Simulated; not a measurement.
# O_i in Al₂O₃: formation energy and charge states

An O interstitial, placed in a void with 8 neighbours (O_i) in Al₂O₃ (R3̄c), in a supercell of 80 atoms, by LDA. Zero on the horizontal axis is the valence edge.

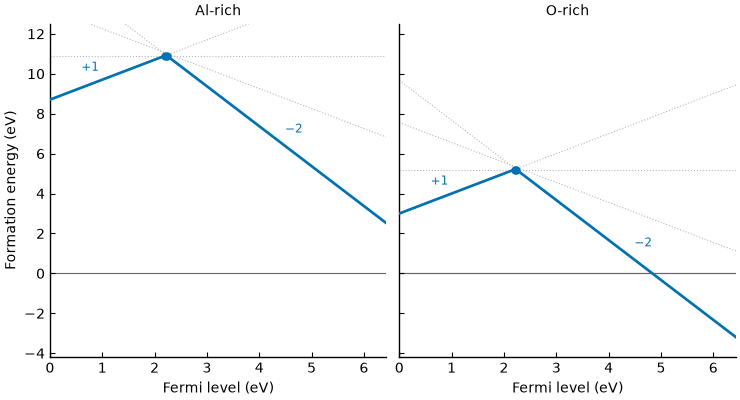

As the Fermi level rises through the gap, the lowest state goes +1 → 0 → −2. The transition levels are ε(+1/0) = 2.20 eV and ε(0/−2) = 2.23 eV, counted from the valence edge. −1 is never the lowest state: the defect goes from 0 straight to −2, which is called negative-U behaviour. The range of 0 is narrower than the shift that the finite-size corrections give these levels, so it is uncertain. Going from Al-rich to O-rich conditions lowers all formation energies by 5.70 eV and leaves the transition levels where they are. Dotted lines continue the other charge states. Under O-rich conditions the energy falls below zero for some positions of the Fermi level, where the crystal would take up the defect by itself. Each limit is set by that element alone; where another compound of these elements is stable, the true range is narrower. Charge states from +1 to −2 were run. Only this site was run; in some charge states another one may be lower. Charged states carry corrections for the periodic images and the potential's zero, of up to 0.42 eV. LDA gives a gap of 6.43 eV, probably less than the measured one, and it can misplace deep levels by an eV or more.

Values given without a source come from calculations.

Wall times in the study that this comes from, which may hold more runs than are used here, all on 4 threads of Arm Neoverse V2, shared host:

| run | level | formula | atoms | charge | k-mesh | cutoff | runs | wall time |
| --- | --- | --- | --- | --- | --- | --- | --- | --- |
| cell relaxation | LDA | Al2O3 | 10 | 0 | 7×7×7 | 420 eV | 1 | 10 s |
| DFPT phonons | LDA | Al2O3 | 10 | 0 | 6×6×6 | 420 eV | 1 | 78 s |
| relaxation of atoms | LDA | Al32O49 | 81 | -2 to 0 | 1×1×1 | 420 eV | 2 | 51 to 86 s each |
| relaxation of atoms | LDA, spin-polarised | Al32O49 | 81 | -2 to +1 | 1×1×1 | 420 eV | 4 | 72 s to 3.2 min each |
| relaxation of atoms and bands | LDA | Al2O3 | 10 | 0 | 2×2×2 | 420 eV | 1 | 2.2 s |
| SCF | LDA | Al32O49 | 81 | -2 to 0 | 2×2×2 | 420 eV | 2 | 51 to 66 s each |
| SCF and fields at the nuclei | LDA, spin-polarised | Al32O49 | 81 | -2 to +1 | 2×2×2 | 420 eV | 4 | 2.1 to 2.4 min each |
| SCF and bands | LDA | Al2O3 | 10 | 0 | 4×4×4 | 420 eV | 1 | 2.5 s |
| place-levels (post-processing) | LDA | Al32O49 | 81 | 0 | – | – | 1 | 0.34 s |

Each time is that of one step. Some steps read the files of earlier runs, which need not all be listed here.
